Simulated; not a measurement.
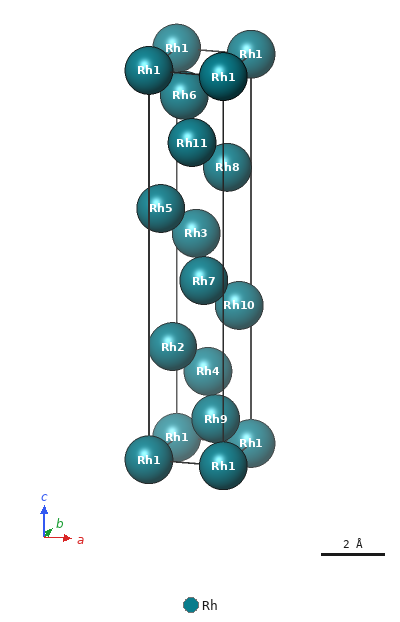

Fig. 1: The structure as given in the input (spheres-only view of the cell of the calculation, seen slightly off an axis; atoms are numbered from 1 in the order of the input). An atom can appear more than once, as a periodic image.

**Rh: single-point calculation**

Rh (11 atoms in the cell), computed with DFT PBEsol, scalar-relativistic, plane waves, PAW, no spin polarisation.

The structure derives from an entry of the Crystallography Open Database. It belongs to a series of runs on one base structure; here: bulk in the cell of the (3 1 1) plane. Figures and captions count atoms from 1; the log counts them from 0 in places.

**The program's output**
```
Engine: dft, aarch64-unknown-linux-gnu
Pseudopotentials: kind: paw
Pseudopotential: Rh, paw, valence charge 17, recommended cutoff 420 eV (normal), Rh.paw
Functional definition: PBEsol
  exchange = pbesol_x
  correlation = pbesol_c
Crystal: 11 atoms, lattice volume = 148.526 Å³
Basis set: ecut = 420 eV, 2879 PW (Γ), exchange–correlation on 36×64×180 points (8 copies of the dense FFT grid, shifted against one another)
Bands: 113, of which v1, the nominal top of the filled ones, is band 94 counted from 1 (93 counted from 0)
Symmetry: 44 space group operations
Space group: Fm-3m (ITA 225), of the structure as read, at distance tolerance 5.3e-5 Å
k-points: 219 of 784
Non-local potential: Rh, projectors of the file, l = 0: 3, l = 1: 2, l = 2: 2, l = 3: 1
PAW form: soft (Blöchl's): semilocal exchange-correlation on the pseudo side does not see the compensation charge
PAW frozen core: Rh, regenerated for the run's functional, and the local potential with it (the file was generated under x = pbe(κ = 0.804, μ = 0.2195149727645171), c = pbe(β = 0.06672455060314922))
PAW one-centre angular grid: Rh, 590 points (default); XC on 64 Gauss nodes
Initial density: superposition of atomic densities (neutral atoms: chi_scale 0, normalization atom), corrected by the library's trained network
Initial wavefunctions: pseudopotential atomic-orbital guess
Functional: x = pbesol(κ = 0.804, μ = 0.12345679012345678), c = pbesol(β = 0.046)
SCF iter   1: F=—  HF=-69726.269245 eV  |F-HF|=—  |Δ(HF+E_count)|=         —  Δρ=9.56e-3  dr2=1.09e-1  ethr=1.77e-3  ⟨swp⟩=5.2  Hψ=77969  notcnv=0  defer=582
preconditioner: auto → Kerker (q_TF=auto, 2.835 Å⁻¹)  [metal: Δε(μ)=0.000 eV  Ē_g=6.742 eV  σ=0.100 eV  W_gap=0.00  n_scr=48 (ndim 8)  ℏωp=30.3 eV  f_vac=0.000  D(μ)=13.15/eV (n_scr^D=154)]
SCF iter   2: F=—  HF=-69726.249004 eV  |F-HF|=—  |Δ(HF+E_count)|=   2.02e-2  Δρ=4.27e-3  dr2=2.07e-2  ethr=5.85e-5  ⟨swp⟩=2.5  Hψ=38777  notcnv=0  defer=685
SCF iter   3: F=—  HF=-69726.241177 eV  |F-HF|=—  |Δ(HF+E_count)|=   7.83e-3  Δρ=7.44e-4  dr2=2.38e-4  ethr=1.11e-5  ⟨swp⟩=2.0  Hψ=33718  notcnv=0  defer=685
SCF iter   4: F=—  HF=-69726.241178 eV  |F-HF|=—  |Δ(HF+E_count)|=   8.63e-7  Δρ=1.18e-4  dr2=9.41e-6  ethr=1.27e-7  ⟨swp⟩=2.2  Hψ=35597  notcnv=0  defer=685
SCF iter   5: F=—  HF=-69726.241114 eV  |F-HF|=—  |Δ(HF+E_count)|=   6.33e-5  Δρ=2.31e-5  dr2=2.09e-7  ethr=5.03e-9  ⟨swp⟩=2.3  Hψ=42019  notcnv=0  defer=685
SCF iter   6: F=-69726.241114 eV  HF=-69726.241114 eV  |F-HF|=9.17e-10  |Δ(HF+E_count)|=   8.11e-9  Δρ=3.37e-6  dr2=9.60e-9  ethr=5.35e-11  ⟨swp⟩=8.5  Hψ=80125  notcnv=0
SCF 1 converged in 6 iterations: F = -69726.241114 eV  dr2 = 9.60e-9
  greatest PAW one-centre occupation: 1.000 electrons in one spin orbital (limit 2), on the Rh atom at site 10 (counted from 0), in its partial waves of l = 0
```

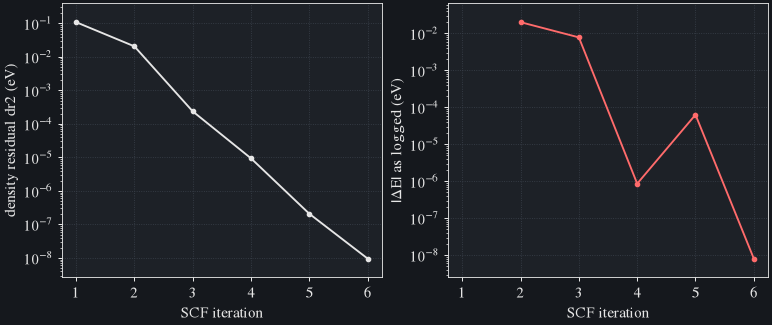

Fig. 2: Convergence of the self-consistent field: density residual dr2 and size of the energy change against the SCF iteration. The residual falls at every step.

```
SCF converged after 6 iterations
Free energy (F): -69726.241114 eV
Harris-Foulkes:  -69726.241114 eV  (|F-HF|=9.17e-10)
Internal energy: -69726.174663 eV  (E = F + TS)
E sigma→0 (E₀):  -69726.207889 eV
Entropy (-TS):   -0.066451 eV (-6.041 meV/atom)
Fermi energy:    22.761612 eV
--- Per-component energies (eV) ---
  E_band       = -878.148470
  E_kinetic    = 6311.050508
  E_local      = -16952.746161  (includes V_loc(G=0)·N_el)
  E_nonlocal   = 3918.913839
  E_hartree    = 5946.637076
  E_xc         = -2429.381116
  E_vxc        = -3061.161382  (∫ρ·V_xc dr)
  E_paw        = -38761.801628  (= ΣΔE_a)
  E_vpaw       = -2987.497699  (= ΣTr[D̂ρ^β])
  E_aug_tail   = 0.008817  (compensation charges beyond the density's cutoff)
  E_ewald      = -27761.894196
  E_core_change = 3.038197  (= ΣΔE_core)
  E_smearing   = -0.066451  (= −TS)
  E_closure    = -0.000000  (closes the sum)
  Σ components = -69726.241114   (vs F -69726.241114, Δ=0.00e0)
--- Forces (eV/Å), atoms counted from 1 ---
  atom   1  Rh     0.00000000    -0.00000000     0.00000000
  atom   2  Rh     0.00000000    -0.00000000     0.00000000
  atom   3  Rh     0.00000000     0.00000000    -0.00000000
  atom   4  Rh     0.00000000    -0.00000000     0.00000000
  atom   5  Rh    -0.00000000     0.00000000    -0.00000000
  atom   6  Rh    -0.00000000     0.00000000     0.00000000
  atom   7  Rh     0.00000000    -0.00000000     0.00000000
  atom   8  Rh     0.00000000     0.00000000    -0.00000000
  atom   9  Rh     0.00000000    -0.00000000     0.00000000
  atom  10  Rh     0.00000000    -0.00000000     0.00000000
  atom  11  Rh    -0.00000000     0.00000000    -0.00000000
  max |Σ_I F_I| component: 1.46e-26 eV/Å
--- Stress (GPa, compression-positive) ---
        0.199226       0.000000      -0.000000
        0.000000      -0.161442       0.035790
       -0.000000       0.035790      -0.057620
  P = ⅓ Tr σ = -0.0066 GPa (-0.066 kbar)
--- Band table (eV; the first three rows and the last of 219) ---
  k-point 0: bands = ["-56.1056", "-56.0721", "-56.0721", "-56.0022", "-56.0022", "-55.9786", "-55.9786", "-55.9573", "-55.9573", "-55.9554", "-55.9554", "-24.3345", "-24.3345", "-24.2157", "-24.2157", "-24.1762", "-24.1762", "-24.1014", "-24.1014", "-24.0004", "-24.0004", "-23.9429", "-23.9429", "-23.7697", "-23.7697", "-23.7586", "-23.7586", "-23.7387", "-23.7387", "-23.7361", "-23.7361", "-23.7228", "-23.7228", "-23.7177", "-23.7177", "-23.6839", "-23.6839", "-23.6175", "-23.6175", "-23.6105", "-23.6105", "-23.5707", "-23.5688", "-23.5662", "14.5783", "15.7235", "15.7235", "16.6913", "16.6913", "17.2549", "17.2549", "17.2761", "17.2761", "17.6809", "17.6809", "18.1923", "18.1923", "18.4689", "18.4689", "18.6103", "18.6103", "18.9789", "18.9789", "19.2882", "19.2882", "19.5785", "19.5800", "19.5804", "19.6582", "19.6582", "19.7201", "19.7201", "19.7282", "19.7282", "20.0619", "20.0619", "20.0889", "20.0889", "20.1573", "20.1573", "20.7669", "20.7669", "21.1213", "21.1213", "21.2238", "21.2238", "21.3313", "21.3313", "21.7262", "21.7262", "21.7525", "21.7537", "21.9797", "21.9797", "22.6972", "22.6972", "23.0411", "23.0411", "23.2409", "23.2409", "23.2611", "23.2611", "23.3621", "23.3621", "25.2901", "25.2901", "28.6299", "28.6299", "28.7279", "28.7279", "31.5230", "31.5230", "31.8041"]
  k-point 1: bands = ["-56.1033", "-56.0860", "-56.0557", "-56.0197", "-55.9864", "-55.9816", "-55.9741", "-55.9627", "-55.9625", "-55.9532", "-55.9517", "-24.3510", "-24.3076", "-24.2270", "-24.2212", "-24.1876", "-24.1623", "-24.1207", "-24.0751", "-24.0246", "-24.0022", "-23.9212", "-23.8855", "-23.8463", "-23.7812", "-23.7763", "-23.7687", "-23.7649", "-23.7522", "-23.7383", "-23.7236", "-23.6963", "-23.6948", "-23.6938", "-23.6888", "-23.6812", "-23.6769", "-23.6419", "-23.6335", "-23.5963", "-23.5928", "-23.5821", "-23.5730", "-23.5698", "14.6566", "15.2522", "16.2497", "16.5075", "16.9745", "17.1066", "17.2443", "17.2675", "17.3468", "17.5861", "17.5978", "18.2135", "18.2545", "18.4085", "18.4851", "18.5483", "18.6434", "18.7508", "19.0602", "19.2089", "19.4472", "19.5345", "19.5587", "19.6139", "19.6178", "19.6762", "19.8101", "19.8126", "19.8811", "19.8914", "19.9470", "19.9799", "20.0765", "20.1152", "20.1289", "20.2902", "20.6285", "20.7194", "20.9000", "21.0282", "21.1824", "21.2580", "21.3894", "21.4301", "21.4655", "21.7060", "21.7634", "21.8627", "22.1640", "22.3229", "22.5126", "22.6726", "22.7268", "22.8281", "23.1153", "23.1396", "23.3068", "23.3392", "23.4911", "24.3123", "24.3720", "26.2783", "27.1256", "28.0554", "29.2811", "29.8764", "31.2529", "31.5319", "31.5489"]
  k-point 2: bands = ["-56.0966", "-56.0966", "-56.0379", "-56.0379", "-55.9826", "-55.9729", "-55.9729", "-55.9686", "-55.9686", "-55.9511", "-55.9511", "-24.3566", "-24.2713", "-24.2713", "-24.2031", "-24.2031", "-24.1394", "-24.1394", "-24.0620", "-24.0620", "-23.9374", "-23.9374", "-23.8443", "-23.8443", "-23.8313", "-23.8313", "-23.7626", "-23.7626", "-23.7543", "-23.7543", "-23.7085", "-23.7085", "-23.6771", "-23.6745", "-23.6679", "-23.6679", "-23.6621", "-23.6621", "-23.6207", "-23.6207", "-23.5804", "-23.5804", "-23.5800", "-23.5800", "14.8865", "14.8865", "16.4442", "16.7488", "16.7488", "17.2472", "17.2472", "17.3107", "17.3107", "17.4550", "17.4550", "18.3007", "18.3007", "18.3911", "18.3911", "18.5705", "18.5705", "18.8171", "18.8171", "19.4040", "19.4040", "19.5040", "19.5040", "19.7180", "19.7180", "19.7264", "19.7264", "19.8863", "19.8863", "19.9786", "19.9786", "19.9957", "19.9957", "20.3221", "20.3221", "20.4278", "20.4278", "20.4722", "20.4722", "21.0372", "21.0372", "21.5331", "21.5331", "21.5750", "21.5750", "21.6444", "21.6444", "21.7962", "21.7962", "22.4198", "22.4198", "22.8367", "22.8367", "22.9883", "22.9883", "23.3650", "23.3661", "23.3934", "23.4697", "23.4697", "25.6820", "25.6820", "27.2235", "27.2235", "29.7906", "29.7906", "31.5389", "31.6732", "31.6732"]
  k-point 218: bands = ["-55.9829", "-55.9798", "-55.9792", "-55.9712", "-55.9705", "-55.9600", "-55.9594", "-55.9497", "-55.9490", "-55.9431", "-55.9428", "-24.3089", "-24.2950", "-24.2768", "-24.2590", "-24.2414", "-24.2245", "-24.2224", "-24.2175", "-24.2071", "-24.1565", "-24.1237", "-24.0473", "-23.9470", "-23.9104", "-23.8999", "-23.8835", "-23.8771", "-23.8661", "-23.8586", "-23.8530", "-23.8413", "-23.8224", "-23.8115", "-23.8085", "-23.8038", "-23.7960", "-23.7738", "-23.7320", "-23.7235", "-23.7118", "-23.6989", "-23.6964", "-23.6785", "16.5766", "16.7434", "16.8044", "16.9047", "16.9591", "17.0539", "17.1024", "17.1723", "17.1958", "17.2286", "17.3419", "17.3845", "17.4903", "17.5478", "17.8665", "18.1307", "18.3863", "18.8322", "18.9020", "18.9473", "18.9781", "19.2038", "19.3058", "19.4130", "19.8647", "19.8677", "20.1471", "20.1779", "20.2876", "20.4224", "20.4733", "20.6128", "20.7284", "20.7308", "20.9309", "21.1926", "21.3064", "21.5845", "21.5967", "21.8542", "22.1523", "22.2104", "22.3546", "22.4737", "22.7555", "23.0881", "23.2546", "23.3676", "23.3715", "23.3725", "23.4767", "23.4806", "23.5779", "23.7152", "23.7342", "25.3092", "25.7284", "25.8332", "26.2800", "26.4729", "26.7239", "26.7471", "27.4118", "27.4419", "29.2193", "31.3968", "31.5194", "31.7358", "31.9360"]
```

This output came from the following input.

**The input**
```yaml
crystal:
  lattice:
    - [2.6728495568, 0.0, 0.0]
    - [-1.3364247784, 4.4324195505, 0.0]
    - [0.0, 0.0, 12.5367756848]
  atoms:
    - { symbol: Rh, position: [0.0, 0.0, 0.0] }
    - { symbol: Rh, position: [0.1818181818, 0.3636363636, 0.2727272727] }
    - { symbol: Rh, position: [0.3636363636, 0.7272727273, 0.5454545455] }
    - { symbol: Rh, position: [0.4545454545, 0.9090909091, 0.1818181818] }
    - { symbol: Rh, position: [0.0909090909, 0.1818181818, 0.6363636364] }
    - { symbol: Rh, position: [0.2727272727, 0.5454545455, 0.9090909091] }
    - { symbol: Rh, position: [0.6363636364, 0.2727272727, 0.4545454545] }
    - { symbol: Rh, position: [0.8181818182, 0.6363636364, 0.7272727273] }
    - { symbol: Rh, position: [0.7272727273, 0.4545454545, 0.0909090909] }
    - { symbol: Rh, position: [0.9090909091, 0.8181818182, 0.3636363636] }
    - { symbol: Rh, position: [0.5454545455, 0.0909090909, 0.8181818182] }
basis:
  ecutwfc: 420
kpoints:
  mp_grid: { grid: [14, 14, 4] }
hamiltonian:
  xc: pbesol
scf:
  occupations: { method: gaussian, width: 0.1 }
output:
  forces: true
  stress: true
  eigenvalues: true
```

Run as:
```bash
dft run input.yaml --threads 4 --pin off --max-ram 11264MiB --backend cpu --events-out ev --progress --plain --runs-dir out
```

**Summary**

| quantity | value |
| --- | --- |
| outcome | converged |
| space group (tolerance 0.01 Å) | Fm-3m (225) |
| electrons treated | 187 |
| free energy | −69726.2411 eV |
| Fermi energy | 22.762 eV |
| gap on the k-point mesh | none (metallic) |
| pressure | −0.01 GPa |
| largest force (length of the vector) | under 0.001 eV/Å |
| hardware | 4 threads of Arm Neoverse V2, 24 GiB of memory available, shared host |
| wall time | 35 s (CPU time 2.3 min) |
| peak memory | 2.4 GiB |
